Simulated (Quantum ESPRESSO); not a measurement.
# HfS₂: electron bands

HfS₂, trigonal, space group P3̄m1 (No. 164), with a = 3.635 Å and c = 5.850 Å. These bands were calculated in Quantum ESPRESSO with the PBE functional (a plane-wave cutoff of 680 eV). Dots are the computed points. Zero is the top of the valence band.

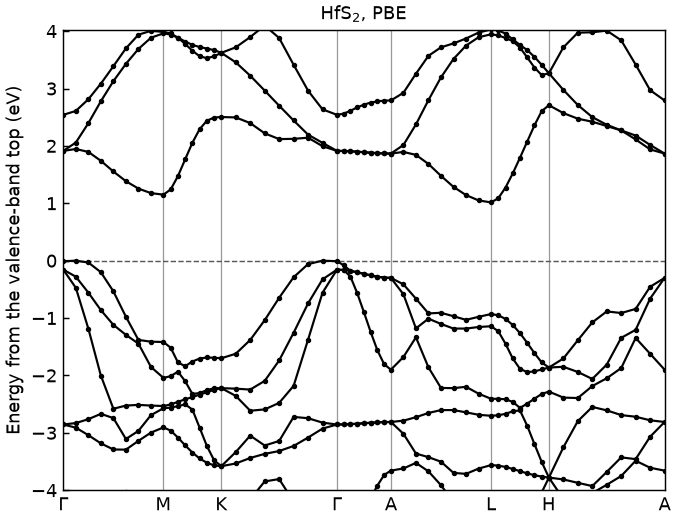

On the lines shown, the highest filled state is between Γ and K (about 13 % of the way from Γ), the lowest empty one at L. The gap between them is 1.02 eV and indirect; the smallest vertical gap is 1.92 eV, at Γ. Another maximum, between Γ and M (about 12 % of the way from Γ), lies only 1 meV lower. PBE as a rule gives too small a gap, so the measured one is probably larger. Spin–orbit coupling is left out; with Hf in the crystal it would split and shift some of these bands, gaps included.

Wall times in the study that this comes from, which may hold more runs than are used here (Quantum ESPRESSO's pw.x, PBE, HfS2, 3 atoms, cutoff 50 Ry), all on 4 MPI ranks of Intel Xeon Platinum 8259CL at 2.50GHz (Skylake/Cascade Lake), shared host:

| run | k-mesh | wall time |
| --- | --- | --- |
| SCF | 6×6×4 | 8.7 s |
| bands at fixed density | – | 8.9 s |

Each time is that of one step. Some steps read the files of earlier runs, which need not all be listed here.

[This study's Quantum ESPRESSO runs used version 7.5.]
